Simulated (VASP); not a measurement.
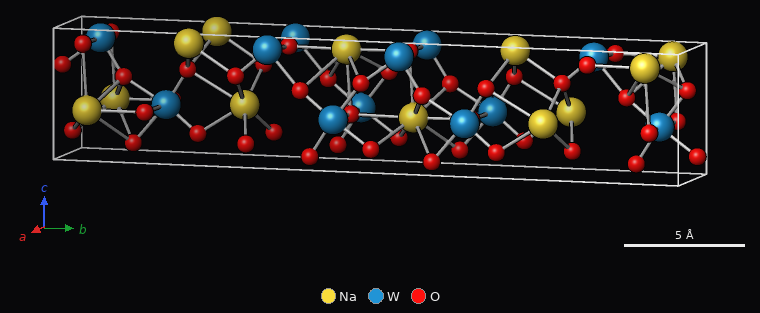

Figure 1. The input geometry (ball-and-stick view of the cell 2 times as large as that of the calculation, set on its symmetry axes, seen slightly off an axis).

## Efg calculation of Na2W2O7 (part 1 of 3)

System: Na2W2O7 (22 atoms in the cell).
Method: Kohn-Sham DFT of a periodic cell, PBEsol, VASP PAW PBE potentials, semicore, no spin polarisation (VASP 6.6.1).

The structure derives from a Materials Project entry.

OSZICAR
```
N       E                     dE             d eps       ncg     rms          rms(c)
DAV:   1     0.236071789237E+04    0.23607E+04   -0.11005E+05  8238   0.193E+03
DAV:   2     0.351324026722E+02   -0.23256E+04   -0.22293E+04  9151   0.575E+02
DAV:   3    -0.212228922180E+03   -0.24736E+03   -0.24437E+03 10078   0.200E+02
DAV:   4    -0.219534907063E+03   -0.73060E+01   -0.72710E+01  9436   0.367E+01
DAV:   5    -0.219937702347E+03   -0.40280E+00   -0.40251E+00 14468   0.730E+00    0.892E+01
DAV:   6    -0.183884777180E+03    0.36053E+02   -0.19973E+02 10195   0.531E+01    0.225E+01
DAV:   7    -0.182424651142E+03    0.14601E+01   -0.31474E+01  9172   0.213E+01    0.231E+01
DAV:   8    -0.180990520828E+03    0.14341E+01   -0.48274E+00  9419   0.113E+01    0.233E+00
DAV:   9    -0.180942215459E+03    0.48305E-01   -0.57247E-01  9731   0.340E+00    0.102E+00
DAV:  10    -0.180948612242E+03   -0.63968E-02   -0.10358E-01 11628   0.111E+00    0.391E-01
DAV:  11    -0.180950607534E+03   -0.19953E-02   -0.10040E-02 10748   0.459E-01    0.300E-01
DAV:  12    -0.180951907470E+03   -0.12999E-02   -0.28658E-03  9372   0.199E-01    0.814E-02
DAV:  13    -0.180952180443E+03   -0.27297E-03   -0.40031E-04 12164   0.887E-02    0.304E-02
DAV:  14    -0.180952304075E+03   -0.12363E-03   -0.11874E-04  9252   0.401E-02    0.170E-02
DAV:  15    -0.180952338020E+03   -0.33945E-04   -0.31999E-05  9788   0.181E-02    0.972E-03
DAV:  16    -0.180952346526E+03   -0.85058E-05   -0.97488E-06  9940   0.120E-02    0.563E-03
DAV:  17    -0.180952348077E+03   -0.15512E-05   -0.17713E-06  8772   0.563E-03    0.258E-03
DAV:  18    -0.180952348708E+03   -0.63058E-06   -0.79862E-07  7780   0.314E-03    0.734E-04
DAV:  19    -0.180952348810E+03   -0.10183E-06   -0.16005E-07  6252   0.160E-03    0.455E-04
DAV:  20    -0.180952348812E+03   -0.21246E-08   -0.31101E-08  5148   0.798E-04
   1 F= -.18095235E+03 E0= -.18095235E+03  d E =-.339987E-15
```

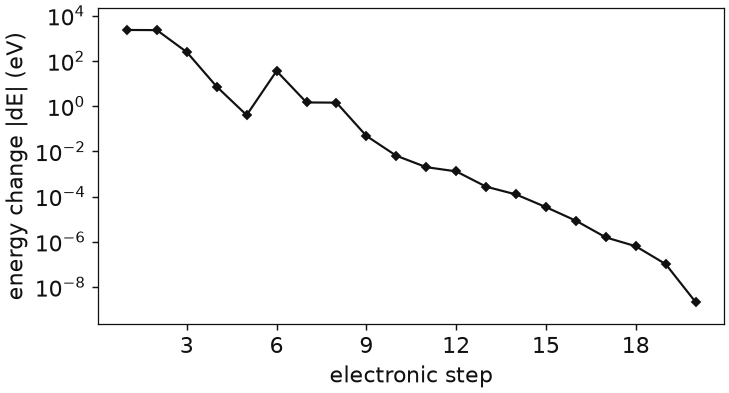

Figure 2. Convergence of the self-consistent field: energy change |dE| against the electronic step. It takes 20 electronic steps. The density is held fixed in the first few steps, and dE rises again when its update begins.

Parts of OUTCAR
```
SYSTEM = Na2W2O7
   EDIFF = 1E-7
   ENCUT = 600
   GGA = PS
   ISIF = 2
   ISMEAR = -1
   LASPH = .True.
   LREAL = .False.
   NELM = 100
   PREC = Accurate

 ion  position               nearest neighbor table
   1  0.216  0.784  0.429-
   2  0.784  0.216  0.929-
   3  0.946  0.054  0.385-
   4  0.054  0.946  0.885-
   5  0.658  0.342  0.905-   9 1.79  13 1.81  15 1.97  15 1.97  20 2.16  18 2.20
   6  0.342  0.658  0.405-  10 1.79  14 1.81  16 1.97  16 1.97  21 2.16  17 2.20
   7  0.553  0.447  0.393-  18 1.85  20 1.89  11 1.95  11 1.95  19 2.00  22 2.04
   8  0.447  0.553  0.893-  17 1.85  21 1.89  12 1.95  12 1.95  22 2.00  19 2.04
   9  0.692  0.308  0.181-   5 1.79
  10  0.308  0.692  0.681-   6 1.79
  11  0.047  0.953  0.391-   7 1.95   7 1.95
  12  0.953  0.047  0.891-   8 1.95   8 1.95
  13  0.709  0.291  0.696-   5 1.81
  14  0.291  0.709  0.196-   6 1.81
  15  0.146  0.854  0.890-   5 1.97   5 1.97
  16  0.854  0.146  0.390-   6 1.97   6 1.97
  17  0.395  0.605  0.105-   8 1.85   6 2.20
  18  0.605  0.395  0.605-   7 1.85   5 2.20
  19  0.508  0.492  0.680-   7 2.00   8 2.04
  20  0.590  0.410  0.105-   7 1.89   5 2.16
  21  0.410  0.590  0.605-   8 1.89   6 2.16
  22  0.492  0.508  0.180-   8 2.00   7 2.04

  LATTYP: Found a base centered orthorhombic cell.
 ALAT       =     3.8785376972
 B/A-ratio  =     7.0484995049
 C/A-ratio  =     1.4242318707

  Lattice vectors:

 A1 = (   1.9392688486, -13.6689355193,   0.0000000000)
 A2 = (   1.9392688486,  13.6689355193,   0.0000000000)
 A3 = (   0.0000000000,   0.0000000000,   5.5239370000)

Analysis of symmetry for initial positions (statically):
=====================================================================
 Subroutine PRICEL returns:
 Original cell was already a primitive cell.

 Routine SETGRP: Setting up the symmetry group for a
 base centered orthorhombic supercell.

 Subroutine GETGRP returns: Found  4 space group operations
 (whereof  2 operations were pure point group operations)
 out of a pool of  8 trial point group operations.

The static configuration has the point symmetry C_1h.
 The point group associated with its full space group is C_2v.

Analysis of symmetry for dynamics (positions and initial velocities):
=====================================================================
 Subroutine PRICEL returns:
 Original cell was already a primitive cell.

 Routine SETGRP: Setting up the symmetry group for a
 base centered orthorhombic supercell.

 Subroutine GETGRP returns: Found  4 space group operations
 (whereof  2 operations were pure point group operations)
 out of a pool of  8 trial point group operations.

The dynamic configuration has the point symmetry C_1h.
 The point group associated with its full space group is C_2v.

 Subroutine INISYM returns: Found  4 space group operations
 (whereof  2 operations are pure point group operations),
 and found     1 'primitive' translations

----------------------------------------------------------------------------------------

                                     Primitive cell

  volume of cell :     292.8542

  direct lattice vectors                    reciprocal lattice vectors
     1.939268849-13.668935519  0.000000000     0.257829130 -0.036579293  0.000000000
     1.939268849 13.668935519  0.000000000     0.257829130  0.036579293  0.000000000
     0.000000000  0.000000000  5.523937000     0.000000000  0.000000000  0.181030305

  length of vectors
    13.805816234 13.805816234  5.523937000     0.260411031  0.260411031  0.181030305

  position of ions in fractional coordinates (direct lattice)
     0.216470000  0.783530000  0.428980000
     0.783530000  0.216470000  0.928980000
     0.946274000  0.053726000  0.384865000
     0.053726000  0.946274000  0.884865000
     0.657894500  0.342105500  0.905146000
     0.342105500  0.657894500  0.405146000
     0.552786000  0.447214000  0.393150000
     0.447214000  0.552786000  0.893150000
     0.692251000  0.307749000  0.180799000
     0.307749000  0.692251000  0.680799000
     0.046792000  0.953208000  0.391332000
     0.953208000  0.046792000  0.891332000
     0.708596000  0.291404000  0.695560000
     0.291404000  0.708596000  0.195560000
     0.145883000  0.854117000  0.889785000
     0.854117000  0.145883000  0.389785000
     0.394744500  0.605255500  0.104570000
     0.605255500  0.394744500  0.604570000
     0.507948500  0.492051500  0.679511000
     0.589812000  0.410188000  0.104822000
     0.410188000  0.589812000  0.604822000
     0.492051500  0.507948500  0.179511000

  ion indices of the primitive-cell ions
   primitive index   ion index
                 1           1
                 2           2
                 3           3
                 4           4
                 5           5
                 6           6
                 7           7
                 8           8
                 9           9
                10          10
                11          11
                12          12
                13          13
                14          14
                15          15
                16          16
                17          17
                18          18
                19          19
                20          20
                21          21
                22          22

----------------------------------------------------------------------------------------

 KPOINTS: k-points

Automatic generation of k-mesh.
 Grid dimensions read from file:
 generate k-points for:    6    6    4

 Generating k-lattice:

  Cartesian coordinates                     Fractional coordinates (reciprocal lattice)
     0.042971522 -0.006096549  0.000000000     0.166666667 -0.000000000  0.000000000
     0.042971522  0.006096549  0.000000000    -0.000000000  0.166666667  0.000000000
     0.000000000  0.000000000  0.045257576     0.000000000  0.000000000  0.250000000

  Length of vectors
     0.043401838  0.043401838  0.045257576

  Shift w.r.t. Gamma in fractional coordinates (k-lattice)
     0.000000000  0.000000000  0.000000000

 Subroutine IBZKPT returns following result:
 ===========================================

 Found     39 irreducible k-points:

 Following reciprocal coordinates:
            Coordinates               Weight
  0.000000  0.000000  0.000000      1.000000
  0.166667  0.000000  0.000000      4.000000
  0.333333 -0.000000  0.000000      4.000000
  0.500000 -0.000000  0.000000      2.000000
  0.166667  0.166667  0.000000      2.000000
  0.333333  0.166667  0.000000      4.000000
  0.500000  0.166667  0.000000      4.000000
 -0.333333  0.166667  0.000000      4.000000
 -0.166667  0.166667  0.000000      2.000000
  0.333333  0.333333  0.000000      2.000000
  0.500000  0.333333  0.000000      4.000000
 -0.333333  0.333333  0.000000      2.000000
  0.500000  0.500000  0.000000      1.000000
  0.000000  0.000000  0.250000      2.000000
  0.166667  0.000000  0.250000      8.000000
  0.333333 -0.000000  0.250000      8.000000
  0.500000 -0.000000  0.250000      4.000000
  0.166667  0.166667  0.250000      4.000000
  0.333333  0.166667  0.250000      8.000000
  0.500000  0.166667  0.250000      8.000000
 -0.333333  0.166667  0.250000      8.000000
 -0.166667  0.166667  0.250000      4.000000
  0.333333  0.333333  0.250000      4.000000
  0.500000  0.333333  0.250000      8.000000
 [... further k-points ...]
   k-points           NKPTS =     39   k-points in BZ     NKDIM =     39   number of bands    NBANDS=    105
   number of dos      NEDOS =    301   number of ions     NIONS =     22
   total plane-waves  NPLWV = 602112
   dimension x,y,z NGX =   112 NGY =  112 NGZ =   48
   dimension x,y,z NGXF=   224 NGYF=  224 NGZF=   96
   ions per type =               4   4  14
   NGX,Y,Z   is equivalent  to a cutoff of  13.49, 13.49, 14.45 a.u.
   NGXF,Y,Z  is equivalent  to a cutoff of  26.97, 26.97, 28.89 a.u.
 SYSTEM =  Na2W2O7
   PREC   = accura    normal or accurate (medium, high low for compatibility)
   ISTART =      0    job   : 0-new  1-cont  2-samecut
   ICHARG =      2    charge: 1-file 2-atom 10-const
   ISPIN  =      1    spin polarized calculation?
   LNONCOLLINEAR =      F non collinear calculations
   LSORBIT =      F    spin-orbit coupling
   LASPH  =      T    aspherical Exc in radial PAW
   ENCUT  =  600.0 eV  44.10 Ry    6.64 a.u.  27.57 27.57 11.03*2*pi/ulx,y,z
   NELM   =    100;   NELMIN=  2; NELMDL= -5     # of ELM steps
   EDIFF  = 0.1E-06   stopping-criterion for ELM
   LREAL  =      F    real-space projection
   EDIFFG = 0.1E-05   stopping-criterion for IOM
   NSW    =      0    number of steps for IOM
   IBRION =     -1    ionic relax: 0-MD 1-quasi-New 2-CG
   NFREE  =      0    steps in history (QN), initial steepest desc. (CG)
   ISIF   =      2    stress and relaxation
   ISYM   =      2    0-nonsym 1-usesym 2-fastsym
   POTIM  = 0.5000    time-step for ionic-motion
   TEBEG  =    0.0;   TEEND  =   0.0 temperature during run
   PSTRESS=    0.0 pullay stress
   NELECT =     176.0000    total number of electrons
   NUPDOWN=      -1.0000    fix difference up-down
   EMIN   =  10.00;   EMAX   =-10.00  energy-range for DOS
   EFERMI =   0.00;   METHOD = LEGACY
   ISMEAR =    -1;   SIGMA  =   0.02  broadening in eV -4-tet -1-fermi 0-gaus
   EFERMI_NEDOS =   21; number of points for ismear=-14 and -15
   IALGO  =     38    algorithm
   IMIX   =      4    mixing-type and parameters
     AMIX     =   0.40;   BMIX     =  1.00
     AMIX_MAG =   1.60;   BMIX_MAG =  1.00
  volume/ion in A,a.u.               =      13.31        89.83
  Fermi-wavevector in a.u.,A,eV,Ry     =   1.381535  2.610723 25.968612  1.908639
  Thomas-Fermi vector in A             =   2.506310
   LORBIT       =      0    0 simple, 1 ext, 2 COOP (PROOUT), +10 PAW based schemes
   GGA     = PS    functional components
   LHFCALC =     F    Hartree Fock is set to
   AEXX    =    0.0000 exact exchange contribution
   IVDW    =     0    specifies the selected vdW correction
   LEPSILON=     F    determine dielectric tensor
   LRPA    =     F    only Hartree local field effects (RPA)
 non-spin polarized calculation
  energy-cutoff  :      600.00
  volume of cell :      292.85
 maximum number of plane-waves:      9812
 NGX is ok and might be reduce to   112
   NGX = 55   NGY = 55   NGZ = 23

 number of electron     175.9999987 magnetization

 Free energy of the ion-electron system (eV)
  ---------------------------------------------------
  ext. energy  EPLUGINS =         0.00000000
  ---------------------------------------------------
  free energy    TOTEN  =      -180.95234881 eV

  energy without entropy =     -180.95234881  energy(sigma->0) =     -180.95234881

 E-fermi :   2.3152     XC(G=0): -10.0065     alpha+bet : -9.9658

 val. band max:        1.6455286974   @ k =   0.5000  -0.0000   0.0000
 cond. band min:       3.4939335046   @ k =   0.0000   0.0000   0.0000
 fundamental gap:      1.8484048071
 Fermi energy:         2.3151729381

 k-point     1 :       0.0000    0.0000    0.0000
  band No.  band energies     occupation
      1     -73.0373      2.00000
      2     -73.0371      2.00000
      3     -72.8110      2.00000
      4     -72.8110      2.00000
      5     -47.4096      2.00000
      6     -47.4094      2.00000
      7     -47.2004      2.00000
      8     -47.1994      2.00000
      9     -37.2455      2.00000
     10     -37.2438      2.00000
     11     -37.2141      2.00000
     12     -37.2040      2.00000
     13     -37.1822      2.00000
     14     -37.1703      2.00000
     15     -37.0469      2.00000
     16     -37.0468      2.00000
     17     -37.0153      2.00000
     18     -37.0153      2.00000
     19     -37.0086      2.00000
     20     -37.0086      2.00000
     21     -19.5031      2.00000
     22     -19.4981      2.00000
     23     -19.4815      2.00000
     24     -19.4744      2.00000
     25     -19.4510      2.00000
     26     -19.4489      2.00000
     27     -19.2915      2.00000
     28     -19.2878      2.00000
     29     -19.2867      2.00000
     30     -19.2585      2.00000
     31     -19.2217      2.00000
     32     -19.2203      2.00000
     33     -16.3554      2.00000
     34     -16.1343      2.00000
     35     -15.8884      2.00000
     36     -15.8802      2.00000
     37     -15.4079      2.00000
     38     -15.1726      2.00000
     39     -15.1477      2.00000
     40     -14.9367      2.00000
     41     -14.8429      2.00000
     42     -14.5550      2.00000
     43     -14.5332      2.00000
     44     -14.3430      2.00000
     45     -14.2695      2.00000
     46     -14.2252      2.00000
     47      -4.0070      2.00000
     48      -3.9766      2.00000
     49      -3.2221      2.00000
     50      -3.1662      2.00000
     51      -3.0479      2.00000
     52      -2.6327      2.00000
     53      -2.2612      2.00000
     54      -2.1535      2.00000
     55      -2.1378      2.00000
     56      -2.0347      2.00000
     57      -1.9819      2.00000
     58      -1.4606      2.00000
     59      -1.4471      2.00000
     60      -1.1898      2.00000
     61      -1.1505      2.00000
     62      -1.0977      2.00000
     63      -1.0313      2.00000
     64      -0.9609      2.00000
     65      -0.8560      2.00000
     66      -0.6957      2.00000
     67      -0.6297      2.00000
     68      -0.6222      2.00000
     69      -0.5538      2.00000
     70      -0.5196      2.00000
     71      -0.4954      2.00000
     72      -0.4505      2.00000
     73      -0.4305      2.00000
     74      -0.3262      2.00000
     75      -0.2435      2.00000
     76      -0.2201      2.00000
     77      -0.1638      2.00000
```

Time and hardware: the VASP run behind this (22 atoms in its input) took 3.2 h of wall time on one MPI rank of AMD EPYC 7R13 (Zen 3). Command: `mpirun -np 1 vasp_std > vasp.out`. The host was shared with other jobs.
